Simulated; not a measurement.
# N_F in MgF₂: formation energy and charge states

N on an F site (N_F) in MgF₂ (P4₂/mnm), in a supercell of 72 atoms, by PBEsol. Formation energies are given with chemical potentials of the pure elements. For F that is the F-rich limit. Other conditions shift all charge states alike, by an amount that depends on the compounds of N too. Each straight piece belongs to one charge state, whose charge is the slope; dots mark the transition levels.

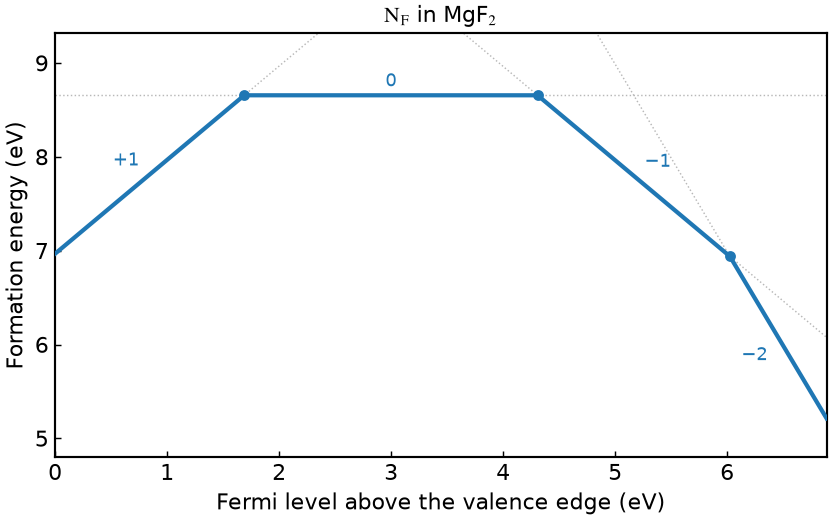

As the Fermi level rises through the gap, the lowest state goes +1 → 0 → −1 → −2. The transition levels are ε(+1/0) = 1.69 eV, ε(0/−1) = 4.31 eV and ε(−1/−2) = 6.02 eV above the valence edge.

```
charge state  formation energy at the valence edge (eV)  at the conduction edge (eV)
          +1                                       6.97                        13.86
           0                                       8.66                         8.66
          −1                                      12.96                         6.08
          −2                                      18.99                         5.21
```

Charge states from +1 to −2 were run. The corrections for finite cell size reach 1.27 eV. The gap of 6.89 eV is that of PBEsol, which is as a rule too small; with a hybrid functional levels can move by an eV or more too. The chemical potential of N is that of the pure element; where a compound with the host's elements holds it more firmly, the true limit is lower, which raises all these energies alike and leaves the levels alone.

Unless a measurement is named, the values are calculated.

Wall times in the study that this comes from, which may hold more runs than are used here, all on 4 threads of Arm Neoverse V1, shared host:

| run | level | formula | atoms | charge | k-mesh | cutoff | runs | wall time |
| --- | --- | --- | --- | --- | --- | --- | --- | --- |
| relaxation of atoms | PBEsol | Mg24NF47 | 72 | -2 | 1×1×1 | 420 eV | 1 | 3.8 min |
| relaxation of atoms | PBEsol, spin-polarised | Mg24NF47 | 72 | -1 | 1×1×1 | 420 eV | 1 | 2.4 min |
| relaxation of atoms | PBEsol | Mg24NF47 | 72 | 0 | 1×1×1 | 420 eV | 1 | 79 s |
| relaxation of atoms | PBEsol, spin-polarised | Mg24NF47 | 72 | 0 | 1×1×1 | 420 eV | 1 | 2.8 min |
| relaxation of atoms | PBEsol, spin-polarised | Mg24NF47 | 72 | +1 | 1×1×1 | 420 eV | 2 | 3.6 to 15 min each |
| relaxation of atoms | PBEsol | MgF2 | 18 | 0 | 2×2×1 | 420 eV | 1 | 2 s |
| SCF and bands | PBEsol | MgF2 | 6 | 0 | 6×6×9 | 420 eV | 2 | 3 to 3.3 s each |
| SCF, from a saved state | PBEsol | Mg24NF47 | 72 | -2 | 2×2×2 | 420 eV | 1 | 76 s |
| SCF, from a saved state | PBEsol | Mg24NF47 | 72 | 0 | 2×2×2 | 420 eV | 4 | 1.8 to 2.6 min each |
| SCF and fields at the nuclei, from a saved state | PBEsol, spin-polarised | Mg24NF47 | 72 | -1 | 2×2×2 | 420 eV | 1 | 3.3 min |
| SCF and fields at the nuclei, from a saved state | PBEsol, spin-polarised | Mg24NF47 | 72 | 0 | 2×2×2 | 420 eV | 1 | 3 min |
| SCF and fields at the nuclei, from a saved state | PBEsol, spin-polarised | Mg24NF47 | 72 | +1 | 2×2×2 | 420 eV | 2 | 3.1 to 5.6 min each |
| SCF | PBEsol | MgF2 | 18 | 0 | 4×4×2 | 420 eV | 1 | 1.7 s |
| place-levels (post-processing) | PBEsol | Mg24NF47 | 72 | 0 | – | – | 1 | 0.65 s |

Each time is that of one step. Some steps read the files of earlier runs, which need not all be listed here.
